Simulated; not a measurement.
LuAs: single-point calculation

System: LuAs (2 atoms in the cell).
Method: DFT, r2SCAN, PAW with the program's default frozen-core files, scalar-relativistic; levels and slopes on a fine mesh, independent-particle optical spectra, no spin polarisation.

The structure derives from a Materials Project entry. It belongs to a series of runs on one base structure; here: PAW files in place of LAPW. Figures and captions count atoms from 1; the log counts them from 0 in places.

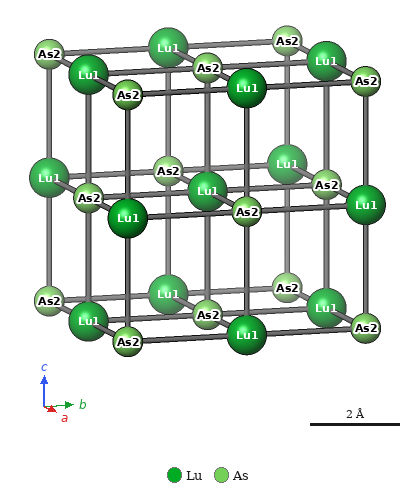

Fig. 1: The input geometry (ball-and-stick view of the cell 4 times as large as that of the calculation, set on its symmetry axes, seen slightly off an axis; atoms are numbered from 1 in the order of the input). An atom can appear more than once, as a periodic image. Near neighbours in the periodic cell (some may lie outside the picture): Lu has 6 As at 2.84 Å; As has 6 Lu at 2.84 Å.

Input
```yaml
crystal:
  lattice:
    - [0.0, 2.838190747, 2.838190747]
    - [2.838190747, 0.0, 2.838190747]
    - [2.838190747, 2.838190747, 0.0]
  atoms:
    - { symbol: Lu, position: [0.5, 0.5, 0.5] }
    - { symbol: As, position: [0.0, 0.0, 0.0] }
kpoints:
  mp_grid: { grid: [12, 12, 12] }
scf:
  occupations: { method: fermi_dirac, width: 0.05 }
hamiltonian:
  xc: r2scan
  pseudopotentials: { kind: paw }
output:
  forces: true
  stress: true
  eigenvalues: true
  eigenstates:
    nscf_kmesh: { grid: [16, 16, 16] }
    de_dk: true
    e_range: [-14, 14]
  optics:
    e_range: [0, 25]
    de: 0.2
    sigma: 0.25
    bands: { spectra_wanted_up_to: 25 }
    nscf_kmesh: { grid: [16, 16, 16] }
    drude_damping: 0.05
checkpoint:
  write: ck
  write_wavefunctions: false
```

Machine: 1 thread of Arm Neoverse V2, 112 GiB of memory available, shared host.

Launched with:
```bash
dft run input.yaml --threads 1 --pin off --max-ram 3072MiB --backend cpu --events-out ev --progress --plain --runs-dir out
```

Output
```
Engine: dft, aarch64-unknown-linux-gnu
Pseudopotentials: kind: paw
Pseudopotential: Lu, paw, valence charge 25, recommended cutoff 500 eV (meta_gga), Lu.paw
Pseudopotential: As, paw, valence charge 15, recommended cutoff 500 eV (meta_gga), As.paw
Functional definition: r2SCAN
  parameter k0 = 0.174
  parameter k1 = 0.065
  parameter a1 = 4.9479
  exchange = r2scan_x(k0 = k0, k1 = k1, a1 = a1)
  correlation = r2scan_c
Crystal: 2 atoms, lattice volume = 45.725 Å³
Basis set: ecut = 500 eV, 1211 PW (Γ), exchange–correlation on 120×120×120 points (64 copies of the dense FFT grid, shifted against one another)
Bands: 24, of which v1, the nominal top of the filled ones, is band 20 counted from 1 (19 counted from 0)
Symmetry: 48 space group operations
Space group: Fm-3m (ITA 225), of the structure as read, at distance tolerance 3.6e-5 Å
k-points: 72 of 1728
Non-local potential: Lu, projectors of the file, l = 0: 3, l = 1: 2, l = 2: 2, l = 3: 3
Non-local potential: As, projectors of the file, l = 0: 2, l = 1: 2, l = 2: 3, l = 3: 1
PAW form: soft (Blöchl's): semilocal exchange-correlation on the pseudo side does not see the compensation charge
PAW frozen core: Lu, regenerated for the run's functional (the file was generated under x = pbe(κ = 0.804, μ = 0.2195149727645171), c = pbe(β = 0.06672455060314922))
PAW frozen core: As, regenerated for the run's functional (the file was generated under x = pbe(κ = 0.804, μ = 0.2195149727645171), c = pbe(β = 0.06672455060314922))
PAW one-centre angular grid: Lu, 974 points (default); XC on 160 Gauss nodes
PAW one-centre angular grid: As, 590 points (default); XC on 160 Gauss nodes
Initial density: superposition of atomic densities (neutral atoms: chi_scale 0, normalization atom), corrected by the library's trained network
Initial wavefunctions: pseudopotential atomic-orbital guess
Functional: x = r2scan, c = r2scan; τ floored in thin density (d = 2e-4 eV/Å³)
SCF iter   1: F=—  HF=-19611.688602 eV  |F-HF|=—  |Δ(HF+E_count)|=         —  Δρ=9.08e-3  dr2=3.93e-2  dr2_τ=1.76e-2  ethr=1.77e-3  ⟨swp⟩=5.0  Hψ=8469  notcnv=0
preconditioner: auto → Kerker (q_TF=auto, 2.668 Å⁻¹)  [metal: Δε(μ)=0.029 eV  Ē_g=13.880 eV  σ=0.050 eV  W_gap=0.14  n_scr=14 (ndim 8)  ℏωp=29.1 eV  f_vac=0.000  D(μ)=0.22/eV (n_scr^D=0)]
SCF iter   2: F=—  HF=-19611.701041 eV  |F-HF|=—  |Δ(HF+E_count)|=   1.24e-2  Δρ=6.87e-3  dr2=2.43e-2  dr2_τ=3.09e-3  ethr=9.82e-5  ⟨swp⟩=3.1  Hψ=5759  notcnv=0
SCF iter   3: F=—  HF=-19611.688526 eV  |F-HF|=—  |Δ(HF+E_count)|=   1.25e-2  Δρ=4.26e-3  dr2=1.18e-2  dr2_τ=2.43e-4  ethr=6.07e-5  ⟨swp⟩=3.0  Hψ=3837  notcnv=0
SCF iter   4: F=—  HF=-19611.687416 eV  |F-HF|=—  |Δ(HF+E_count)|=   1.11e-3  Δρ=1.06e-3  dr2=6.41e-4  dr2_τ=2.32e-5  ethr=2.95e-5  ⟨swp⟩=2.0  Hψ=2822  notcnv=0
SCF iter   5: F=—  HF=-19611.687120 eV  |F-HF|=—  |Δ(HF+E_count)|=   2.95e-4  Δρ=7.18e-4  dr2=8.44e-5  dr2_τ=8.79e-6  ethr=1.60e-6  ⟨swp⟩=2.0  Hψ=3123  notcnv=0
SCF iter   6: F=—  HF=-19611.687179 eV  |F-HF|=—  |Δ(HF+E_count)|=   5.85e-5  Δρ=3.02e-4  dr2=5.34e-5  dr2_τ=3.20e-6  ethr=2.11e-7  ⟨swp⟩=2.9  Hψ=3533  notcnv=0
SCF iter   7: F=—  HF=-19611.687165 eV  |F-HF|=—  |Δ(HF+E_count)|=   1.39e-5  Δρ=4.94e-5  dr2=1.24e-6  dr2_τ=4.86e-8  ethr=1.33e-7  ⟨swp⟩=2.0  Hψ=2534  notcnv=0
SCF iter   8: F=—  HF=-19611.687167 eV  |F-HF|=—  |Δ(HF+E_count)|=   2.21e-6  Δρ=2.92e-5  dr2=5.03e-7  dr2_τ=2.27e-8  ethr=3.09e-9  ⟨swp⟩=2.1  Hψ=3191  notcnv=0
SCF iter   9: F=—  HF=-19611.687167 eV  |F-HF|=—  |Δ(HF+E_count)|=   2.32e-7  Δρ=5.61e-6  dr2=2.13e-8  dr2_τ=6.08e-10  ethr=1.26e-9  ⟨swp⟩=2.0  Hψ=2889  notcnv=0
SCF iter  10: F=—  HF=-19611.687167 eV  |F-HF|=—  |Δ(HF+E_count)|=   7.28e-9  Δρ=1.39e-6  dr2=9.25e-10  dr2_τ=2.37e-10  ethr=5.34e-11  ⟨swp⟩=2.0  Hψ=3114  notcnv=0
SCF iter  11: F=—  HF=-19611.687167 eV  |F-HF|=—  |Δ(HF+E_count)|=  1.49e-10  Δρ=5.50e-7  dr2=1.12e-10  dr2_τ=9.79e-12  ethr=2.31e-12  ⟨swp⟩=2.6  Hψ=3665  notcnv=0
SCF iter  12: F=-19611.687167 eV  HF=-19611.687167 eV  |F-HF|=7.28e-12  |Δ(HF+E_count)|=  5.82e-11  Δρ=1.35e-7  dr2=3.46e-12  dr2_τ=1.33e-12  ethr=1.00e-12  ⟨swp⟩=6.3  Hψ=11931  notcnv=0
SCF 1 converged in 12 iterations: F = -19611.687167 eV  dr2 = 3.46e-12
  greatest PAW one-centre occupation: 0.999 electrons in one spin orbital (limit 2), on the As atom at site 1 (counted from 0), in its partial waves of l = 2
```

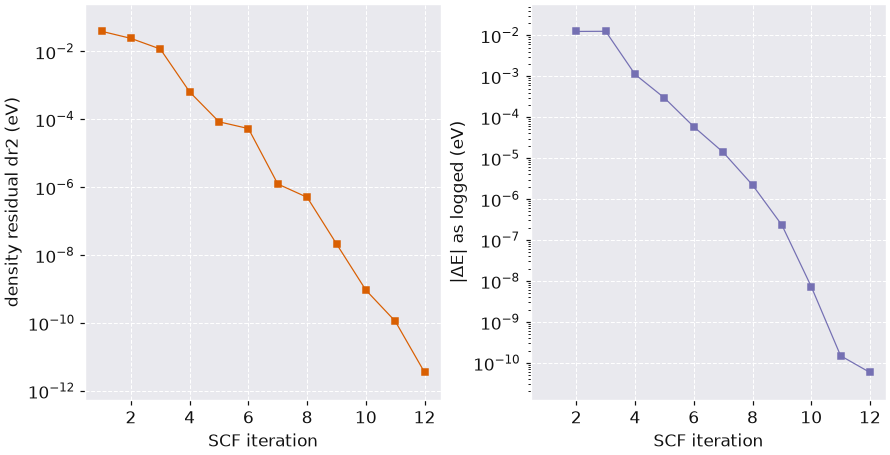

Fig. 2: Convergence of the self-consistent field: density residual dr2 and size of the energy change against the SCF iteration. The residual falls at every step.

```
NSCF: frozen V_eff on 145 k-points
Optics k sum: 0 of 145 k-points
Optics k sum: 8 of 145 k-points
Optics k sum: 15 of 145 k-points
Optics k sum: 22 of 145 k-points
Optics k sum: 29 of 145 k-points
Optics k sum: 37 of 145 k-points
Optics k sum: 44 of 145 k-points
Optics k sum: 51 of 145 k-points
Optics k sum: 58 of 145 k-points
Optics k sum: 66 of 145 k-points
Optics k sum: 73 of 145 k-points
Optics k sum: 80 of 145 k-points
Optics k sum: 87 of 145 k-points
Optics k sum: 95 of 145 k-points
Optics k sum: 102 of 145 k-points
Optics k sum: 109 of 145 k-points
Optics k sum: 116 of 145 k-points
Optics k sum: 124 of 145 k-points
Optics k sum: 131 of 145 k-points
Optics k sum: 138 of 145 k-points
Optics k sum: 145 of 145 k-points
Optics k sum: 0 of 145 k-points
Optics k sum: 8 of 145 k-points
Optics k sum: 15 of 145 k-points
Optics k sum: 22 of 145 k-points
Optics k sum: 29 of 145 k-points
Optics k sum: 37 of 145 k-points
Optics k sum: 44 of 145 k-points
Optics k sum: 51 of 145 k-points
Optics k sum: 58 of 145 k-points
Optics k sum: 66 of 145 k-points
Optics k sum: 73 of 145 k-points
Optics k sum: 80 of 145 k-points
Optics k sum: 87 of 145 k-points
Optics k sum: 95 of 145 k-points
Optics k sum: 102 of 145 k-points
Optics k sum: 109 of 145 k-points
Optics k sum: 116 of 145 k-points
Optics k sum: 124 of 145 k-points
Optics k sum: 131 of 145 k-points
Optics k sum: 138 of 145 k-points
Optics k sum: 145 of 145 k-points
Optics k sum: 0 of 145 k-points
Optics k sum: 8 of 145 k-points
Optics k sum: 15 of 145 k-points
Optics k sum: 22 of 145 k-points
Optics k sum: 29 of 145 k-points
Optics k sum: 37 of 145 k-points
Optics k sum: 44 of 145 k-points
Optics k sum: 51 of 145 k-points
Optics k sum: 58 of 145 k-points
Optics k sum: 66 of 145 k-points
Optics k sum: 73 of 145 k-points
Optics k sum: 80 of 145 k-points
Optics k sum: 87 of 145 k-points
Optics k sum: 95 of 145 k-points
Optics k sum: 102 of 145 k-points
Optics k sum: 109 of 145 k-points
Optics k sum: 116 of 145 k-points
Optics k sum: 124 of 145 k-points
Optics k sum: 131 of 145 k-points
Optics k sum: 138 of 145 k-points
Optics k sum: 145 of 145 k-points
NSCF: frozen V_eff on 145 k-points
output.optics: what the bands over the 56 summed would add to eps1, eps2 and the energy-loss function is held between a lower and an upper bound (7 Lanczos steps). eps1, eps2 and their loss function (loss_summed_bands) are given on every row as the summed bands alone make them. Along an axis, on a row where the two bounds hold the loss function to about 1 % of the greater of itself and 0.5 % of |1/eps|, its cell (loss_completed) is given, with the completed eps1 and eps2 that it is formed of (a cell that is left empty reads nan in the table and null in the record). The two bounds hold it so along every axis on all 125 rows up to 25.000 eV. The run works to bound the rows up to 25.000 eV and no higher ones: a peak of the loss function over that energy may be left empty with no warning. To have the run work for it, set output.optics.bands.spectra_wanted_up_to to a higher energy. perfect_screening_sum, loss_f_sum_n_eff and, beside carriers, perfect_screening_limit are those of loss_summed_bands: over the bounded function the two sums would run over rows that are not all bounded, and lack what the bands left out lay past the top of the energy grid. Bounded is said of the bands left out alone, which are those that the basis at basis.ecutwfc holds: it says nothing of that cutoff, of the k-point mesh, of what the sum inside its cells errs by (eps2_relative_error), of the factors of all_electron_strengths, nor of how far the SCF is converged. The bands left out are taken at the k-points, and what their mean over the points' cells stands off that by is in neither bound: the run's estimate of it, which the test of a row counts in, is 0.01 % of |eps| at the most among the values given; where the mean stood off by over 0.5 % the points' spread read 0.1 to 3 times that
SCF converged after 12 iterations
Free energy (F): -19611.687167 eV
Harris-Foulkes:  -19611.687167 eV  (|F-HF|=7.28e-12)
Internal energy: -19611.685294 eV  (E = F + TS)
E sigma→0 (E₀):  -19611.686231 eV
Entropy (-TS):   -0.001873 eV (-0.936 meV/atom)
Fermi energy:    13.529499 eV
--- Per-component energies (eV) ---
  E_band       = -202.869611
  E_kinetic    = 524.390123
  E_local      = -8214.805344  (includes V_loc(G=0)·N_el)
  E_nonlocal   = -100.945725
  E_hartree    = 3681.715842
  E_xc         = -290.777057
  E_vxc        = -378.866393  (∫ρ·V_xc dr)
  E_paw        = -9230.779843  (= ΣΔE_a)
  E_vpaw       = 583.800676  (= ΣTr[D̂ρ^β])
  E_aug_tail   = 0.000006  (compensation charges beyond the density's cutoff)
  E_vtau       = 20.125258  (kinetic-family band-sum trace: ∫τ·v_τ [+ j·A + Jᵃ·Aᵃ] dr)
  E_ewald      = -5979.703412
  E_core_change = -0.779885  (= ΣΔE_core)
  E_smearing   = -0.001873  (= −TS)
  E_closure    = 0.000000  (closes the sum)
  Σ components = -19611.687167   (vs F -19611.687167, Δ=0.00e0)
--- Forces (eV/Å), atoms counted from 1 ---
  atom   1  Lu     0.00000000     0.00000000     0.00000000
  atom   2  As    -0.00000000    -0.00000000    -0.00000000
  max |Σ_I F_I| component: 1.66e-28 eV/Å
--- Stress (GPa, compression-positive) ---
        0.007352       0.000000       0.000000
       -0.000000       0.007352      -0.000000
       -0.000000      -0.000000       0.007352
  P = ⅓ Tr σ = 0.0074 GPa (0.074 kbar)
--- Band table (eV; the first three rows and the last of 72) ---
  k-point 0: bands = ["-44.3651", "-21.7348", "-21.7348", "-21.7174", "-21.7174", "-21.7174", "-14.3612", "-14.3612", "-14.3612", "1.3375", "8.4315", "8.4315", "8.4315", "8.4793", "8.5216", "8.5216", "8.5216", "13.9557", "13.9557", "13.9557", "15.1972", "15.1972", "15.1972", "16.0269"]
  k-point 1: bands = ["-44.3648", "-21.7350", "-21.7350", "-21.7174", "-21.7173", "-21.7173", "-14.3706", "-14.3616", "-14.3616", "1.4269", "8.4291", "8.4354", "8.4354", "8.4805", "8.5193", "8.5193", "8.5217", "13.1403", "13.4939", "13.4939", "15.3776", "15.3776", "15.4844", "16.5644"]
  k-point 2: bands = ["-44.3641", "-21.7354", "-21.7354", "-21.7173", "-21.7171", "-21.7171", "-14.3962", "-14.3626", "-14.3626", "1.6843", "8.4219", "8.4465", "8.4465", "8.4841", "8.5134", "8.5134", "8.5219", "11.8135", "12.7476", "12.7476", "15.7078", "15.7389", "15.7389", "17.7011"]
  k-point 71: bands = ["-44.3600", "-21.7359", "-21.7340", "-21.7167", "-21.7167", "-21.7152", "-14.4406", "-14.4406", "-14.4066", "2.9697", "8.4562", "8.4798", "8.4798", "8.5013", "8.5013", "8.5095", "8.5217", "10.4955", "10.4955", "10.5903", "16.7564", "16.7564", "17.1474", "18.8904"]
--- Fermi surface from the table of eigenstates, both spin states counted (twice the sheets' area in a run without spin) ---
  How far the three rows differ hints at the mesh's error and does not bound it.
  reading                E - E_F (eV)   area (Å⁻²)  resistivity times mean free path along x, y, z (Ω·m²), under one mean free path over the surface
  by tetrahedra               -0.0133        3.438  8.8925e-15  8.8925e-15  8.8925e-15
  by the states' slopes       -0.0389        4.258  7.1802e-15  7.1802e-15  7.1802e-15
  on every second point        0.0143        1.420  2.1534e-14  2.1534e-14  2.1534e-14
```

Results in brief

```tsv
quantity	value
outcome	converged
space group (tolerance 0.01 Å)	Fm-3m (225)
electrons treated	40
free energy	−19611.6872 eV
Fermi energy	13.529 eV
pressure	0.01 GPa
largest force (length of the vector)	under 0.001 eV/Å
wall time	3.2 min
peak memory	1.6 GiB
```

The program warns: the optical spectrum is taken on partly filled bands.
